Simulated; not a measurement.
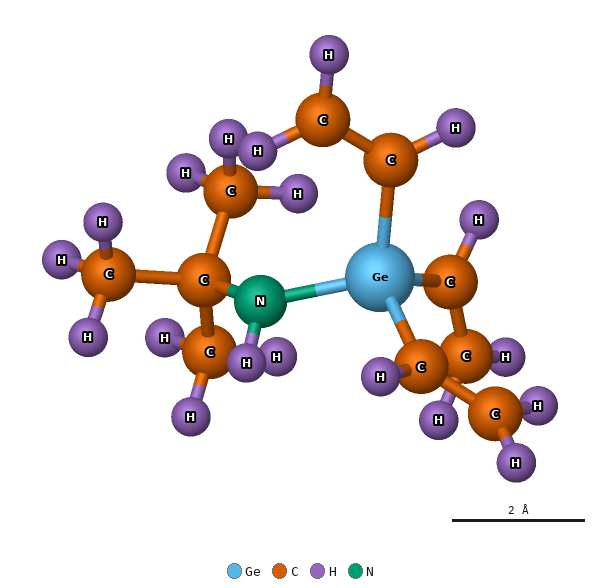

**Figure 1.** The structure as given in the input (ball-and-stick view, seen at a tilt). Sticks mark near contacts. Bond lengths as drawn: C–C 1.35 to 1.54 Å, C–Ge 1.96 to 1.97 Å, C–H 1.10 to 1.11 Å, C–N 1.47 Å, Ge–N 1.86 Å and H–N 1.03 Å.

Single-point calculation of C₁₀H₁₉GeN

The run: single-point calculation of C₁₀H₁₉GeN (Ge(vinyl)3(NHtBu)). Method and program: UKS BHLYP-d4/def2-SVP.

The geometry comes from this level: PBE-D4/def2-SVP.

The program's output:
```
Functional definition: BHLYP
  name "BHLYP"
  cite "Becke, J. Chem. Phys. 98, 1372 (1993) doi:10.1063/1.464304"
  cite "Becke, Phys. Rev. A 38, 3098 (1988) doi:10.1103/PhysRevA.38.3098"
  cite "Lee, Yang & Parr, Phys. Rev. B 37, 785 (1988) doi:10.1103/PhysRevB.37.785"
  parameter a = 0.5
  exchange = (1 - a)*b88_x + a*exact_x
  correlation = lyp_c
these checks for a lower state are left out or cut short: starts
2911 factors; integrals over basis functions are off by at most 1.5e-3 eV
mean field evaluation 1: about -68648.9044 eV, gradient 5.2e1 eV
mean field evaluation 2: about -68652.7065 eV, gradient 4.6e1 eV
mean field evaluation 4: about -68662.2889 eV, gradient 2.2e0 eV
mean field evaluation 8: about -68662.3082 eV, gradient 9.9e-2 eV
mean field evaluation 16: about -68662.3083 eV, gradient 3.1e-5 eV
mean field -68662.30827209 eV, -2523.2932880153 hartree, gradient 3.1e-5 eV, S^2 0.000000; 0 other end points of the search recorded, 0 dependent functions left out
reference -68662.30852898 eV, -2523.2932974557 hartree; 59, 59 occupied and 222, 222 virtual orbitals, 2911 factors
Total energy: -68663.44928844 eV, -2523.3352195928 hartree
Checks for a lower state left out: starts
```

The run was set up as follows.

Input file:
```yaml
crystal:
  periodic: [false, false, false]
  atoms:
    - {symbol: Ge, position_ang: [0.237946, 0.886860, 0.825598]}
    - {symbol: C, position_ang: [0.411170, 0.615039, 2.756226]}
    - {symbol: C, position_ang: [1.549399, 0.788382, 3.454111]}
    - {symbol: H, position_ang: [-0.510496, 0.325943, 3.297669]}
    - {symbol: H, position_ang: [2.493718, 1.084703, 2.963399]}
    - {symbol: H, position_ang: [1.593252, 0.638633, 4.547454]}
    - {symbol: C, position_ang: [2.019072, 1.126031, 0.027221]}
    - {symbol: C, position_ang: [3.055027, 0.290803, 0.239564]}
    - {symbol: H, position_ang: [2.171354, 2.004319, -0.628373]}
    - {symbol: H, position_ang: [2.962168, -0.602337, 0.882924]}
    - {symbol: H, position_ang: [4.045102, 0.450802, -0.222841]}
    - {symbol: C, position_ang: [-0.847122, 2.474312, 0.460948]}
    - {symbol: C, position_ang: [-2.162911, 2.395533, 0.189816]}
    - {symbol: H, position_ang: [-0.362387, 3.466924, 0.523220]}
    - {symbol: H, position_ang: [-2.667246, 1.414261, 0.134546]}
    - {symbol: H, position_ang: [-2.786042, 3.290370, 0.015055]}
    - {symbol: N, position_ang: [-0.735553, -0.597791, 0.264044]}
    - {symbol: C, position_ang: [-0.730227, -1.203915, -1.079340]}
    - {symbol: C, position_ang: [0.439535, -2.200216, -1.239244]}
    - {symbol: C, position_ang: [-2.067862, -1.950171, -1.259738]}
    - {symbol: C, position_ang: [-0.614591, -0.103302, -2.145660]}
    - {symbol: H, position_ang: [-0.738852, -1.324809, 0.988388]}
    - {symbol: H, position_ang: [0.427758, -2.692568, -2.234273]}
    - {symbol: H, position_ang: [1.411759, -1.681783, -1.121029]}
    - {symbol: H, position_ang: [0.379536, -2.997990, -0.469054]}
    - {symbol: H, position_ang: [-2.188733, -2.731318, -0.479999]}
    - {symbol: H, position_ang: [-2.125005, -2.449794, -2.248935]}
    - {symbol: H, position_ang: [-2.918094, -1.245131, -1.168052]}
    - {symbol: H, position_ang: [0.353324, 0.433565, -2.067590]}
    - {symbol: H, position_ang: [-1.429593, 0.639365, -2.045402]}
    - {symbol: H, position_ang: [-0.665387, -0.544718, -3.160652]}
basis:
  gaussian: {orbitals: def2-SVP}
magnetization: {spin_polarized: true, initial_magnetization: 0}
hamiltonian: {xc: {name: BHLYP}, dispersion: d4}
scf: {omitted_lower_state_checks: [starts]}
```

Run as:
```bash
dft run in.yaml --threads 4 --pin off --events-out ev --progress --plain --max-ram 6963MiB
```

Summary:

- outcome: converged
- total energy: −68663.4493 eV
- mean-field energy: −68662.3085 eV
- dispersion energy: −1.1408 eV
- SCF solution under orbital rotations: stable
- hardware: 4 threads of Intel Xeon @ 2.60GHz, 23 GiB of memory available, shared host
- wall time: 23 s (CPU time 87 s)
- peak memory: 1.9 GiB
